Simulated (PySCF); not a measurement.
## Energy of InP along an even scaling of the cell

System: InP (2 atoms in the cell).
Method: Kohn-Sham DFT of a periodic cell in Gaussian orbitals, PBEsol, DZVP-MOLOPT-SR/GTH-PBE, no spin polarisation (PySCF 2.14.0).

The 7 runs differ only in the geometry, by an even scaling of the cell at fixed fractional positions. The structure derives from an entry of the Crystallography Open Database.

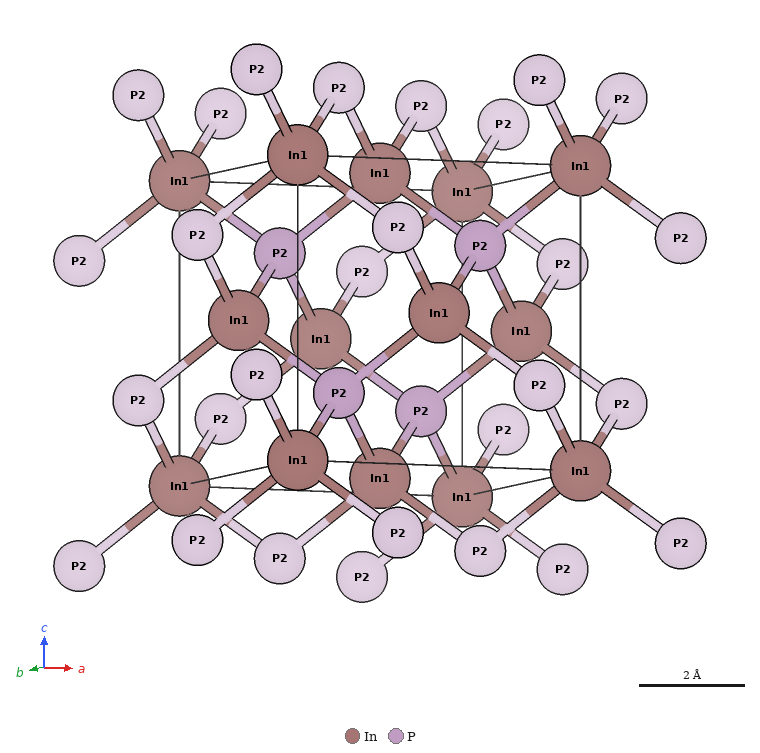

Figure 1. The structure of run 4 (ball-and-stick view of the cell 4 times as large as that of the calculation, set on its symmetry axes, seen at an oblique angle; neighbours outside the cell are drawn fainter; atoms are numbered from 1 in the order of the input). An atom can appear more than once, as a periodic image.

### The input of run 4
```python
import json
import numpy as np
from pyscf.pbc import gto, scf, dft, df

cell = gto.Cell()
cell.basis = {'In': 'DZVP-MOLOPT-SR-GTH-q13', 'P': 'DZVP-MOLOPT-SR-GTH-q5'}
cell.pseudo = {'In': 'GTH-PBE-q13', 'P': 'GTH-PBE-q5'}
cell.fromfile('InP.cif')
cell.ke_cutoff = 93  # hartree
cell.exp_to_discard = 0.02
cell.precision = 1e-08
cell.space_group_symmetry = True
cell.symmorphic = False
cell.max_memory = 5880  # MB
cell.verbose = 4
cell.build()

res = {}
kpts = cell.make_kpts([3, 3, 3], space_group_symmetry=True, time_reversal_symmetry=True)
cell.space_group_symmetry = False  # the mesh holds the operations; no search on the supercells of the integral code
mf = dft.KRKS(cell, kpts, xc='pbesol')
mf = mf.multigrid_numint()
mf = mf.smearing(sigma=0.00183747, method='fermi')  # hartree
mf.conv_tol = 1e-07
mf.max_cycle = 60

mf.kernel()
res.update(converged=bool(mf.converged), e_tot=mf.e_tot, nelec=cell.nelectron, nao=cell.nao, mesh=list(map(int, cell.mesh)), a=cell.lattice_vectors().tolist(), coords=cell.atom_coords().tolist(),
           mo_energy=[np.real(x).tolist() for x in mf.mo_energy], mo_occ=[np.real(x).tolist() for x in mf.mo_occ])
res.update(e_free=mf.e_free, e_zero=mf.e_zero)
res.update(kpts=kpts.kpts_scaled_ibz.tolist(), weights=kpts.weights_ibz.tolist())
res['parts'] = {k: float(np.real(v)) for k, v in mf.scf_summary.items() if np.isscalar(v)}
json.dump(res, open('results.json', 'w'))
if not mf.converged:
    raise SystemExit('SCF not converged')

print('levels (eV)')
for i, kp in enumerate(res['kpts'][:40]):
    print('k %7.4f %7.4f %7.4f  ' % tuple(kp), ' '.join('%.3f' % (x * 27.211386) for x in res['mo_energy'][i][:14]))

mf = mf.to_khf()  # unfold to the whole mesh
kpts = mf.kpts
# Mulliken populations
dm, s = np.asarray(mf.make_rdm1()), np.asarray(mf.get_ovlp())
sites = cell.aoslice_by_atom()[:, 2:]
tot = np.einsum('kij,kji->i', dm, s).real / len(kpts)
res['mulliken'] = [cell.atom_charge(i) - tot[a0:a1].sum() for i, (a0, a1) in enumerate(sites)]
print('Mulliken charges', np.round(res['mulliken'], 5))
res['done'] = True
json.dump(res, open('results.json', 'w'))
```

### File InP.cif of run 4
```
data_InP
_cell_length_a 4.14435284
_cell_length_b 4.14435284
_cell_length_c 4.14435284
_cell_angle_alpha 60.00000000
_cell_angle_beta 60.00000000
_cell_angle_gamma 60.00000000
_space_group_name_H-M_alt 'P1'
_space_group_name_Hall 'P 1'
_space_group_IT_number 1
loop_
_space_group_symop_operation_xyz
'x,y,z'
loop_
_atom_site_label
_atom_site_type_symbol
_atom_site_symmetry_multiplicity
_atom_site_Wyckoff_symbol
_atom_site_fract_x
_atom_site_fract_y
_atom_site_fract_z
_atom_site_occupancy
In1 In 1 a 0.0000000000 0.0000000000 0.0000000000 1
P1 P 1 a 0.7500000000 0.7500000000 0.7500000000 1
```

Command:
```bash
OMP_NUM_THREADS=4 python -u run.py > log
```

Lattice vectors (Å) and fractional positions of run 4:
```
   0.000000    2.930500    2.930500
   2.930500    0.000000    2.930500
   2.930500    2.930500    0.000000
In  0.000000  0.000000  0.000000
P   0.750000  0.750000  0.750000
```

Run 2 has the same physical settings and fractional positions; its lattice vectors (Å) are:
```
   0.000000    2.890894    2.890894
   2.890894    0.000000    2.890894
   2.890894    2.890894    0.000000
```

### Results, with one run withheld

| run | volume per atom (Å³) | free energy per atom, from the lowest run given (meV) | gap on the mesh (eV) |
| --- | --- | --- | --- |
| 1 | 23.657 | 55.09 | 0.87 |
| 2 | 24.160 | ? | ? |
| 3 | 24.663 | 17.93 | 0.65 |
| 4 | 25.167 | 7.69 | 0.54 |
| 5 | 25.670 | 1.21 | 0.43 |
| 6 | 26.173 | 0.00 | 0.33 |
| 7 | 26.677 | 2.42 | 0.23 |

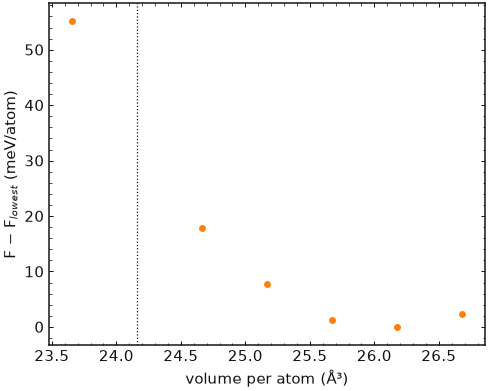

Figure 2. Free energy per atom of the runs given; the dotted line marks run 2.

What should run 2 give?

A cubic polynomial in V^(−2/3) (the Birch–Murnaghan form), fitted to the 6 runs given, misses them by at most 0.30 meV per atom. With x = V^(−2/3) − 0.11603 Å⁻², it reads F = 5.3599 + 4538.7 x + 9.2894e+05 x² − 4.4395e+06 x³ (meV per atom). At run 2 it gives 33.82 meV per atom, and the run itself gives 33.52. The fit has its minimum at 26.108 Å³ per atom, where V d²F/dV² gives 67.7 GPa: the bulk modulus at this level, since symmetry fixes the shape and the positions. The gap on the mesh goes, without turning, from 0.87 eV in run 1 to 0.23 eV in run 7; run 2 has 0.76 eV. These are gaps of this functional on this mesh, which can miss the band edges; they aren't the measured gap.

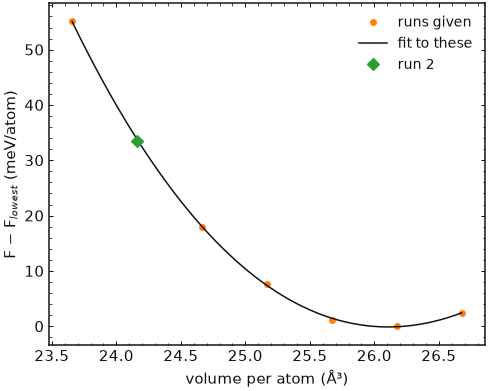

Figure 3. The fit and the withheld run.

### Output, shortened to warnings, some set-up lines, iterations and results (run 2)
```
k-points in IBZ                         weights
[...]
cycle= 1 E= -62.7890499106387  delta_E= 0.0296  |g|= 0.213  |ddm|= 5.29
cycle= 2 E= -62.7884127011625  delta_E= 0.000637  |g|= 0.235  |ddm|= 1.18
cycle= 3 E= -62.7944117481783  delta_E= -0.006  |g|= 0.0268  |ddm|= 0.665
cycle= 4 E= -62.7945019378083  delta_E= -9.02e-05  |g|= 0.00094  |ddm|= 0.0746
cycle= 5 E= -62.7945020855774  delta_E= -1.48e-07  |g|= 3.28e-05  |ddm|= 0.00319
cycle= 6 E= -62.7945020854901  delta_E= 8.73e-11  |g|= 3.87e-06  |ddm|= 0.000102
    sigma = 0.00183747  Optimized mu = 0.29939177681  entropy = 0.00109477566356
nelec by numeric integration = 17.99999999999778
    Total E(T) = -62.7945020853881  Free energy = -62.7945040970056  E0 = -62.7945030911969
Extra cycle  E= -62.7945020853881  delta_E= 1.02e-10  |g|= 4.7e-06  |ddm|= 2.28e-05
converged SCF energy = -62.7945020853881
levels (eV)
k  0.0000  0.0000  0.0000   -6.654 -6.654 -6.654 -6.478 -6.478 -4.149 7.739 7.739 7.739 8.500 11.685 11.685 11.686 18.168
k  0.6667  0.6667 -0.0000   -6.818 -6.563 -6.563 -6.523 -6.445 -2.541 3.071 5.624 5.624 9.524 10.542 15.576 15.576 15.986
k  0.6667  0.6667  0.3333   -6.814 -6.583 -6.560 -6.495 -6.463 -1.695 1.917 3.987 5.879 10.196 12.964 14.764 14.969 16.308
k  0.6667  0.6667  0.6667   -6.758 -6.616 -6.616 -6.469 -6.469 -2.944 2.878 6.864 6.864 9.314 12.584 12.584 14.155 17.741
Mulliken charges [ 0.21558 -0.21558]
```

Cost: 7 timed runs behind this (inputs of 2 atoms) took 5.6 to 7.2 min of wall time each (median 5.8 min), on 4 threads of Intel Xeon at 2.5 GHz (Skylake/Cascade Lake). The hosts were shared, so the times are rough.
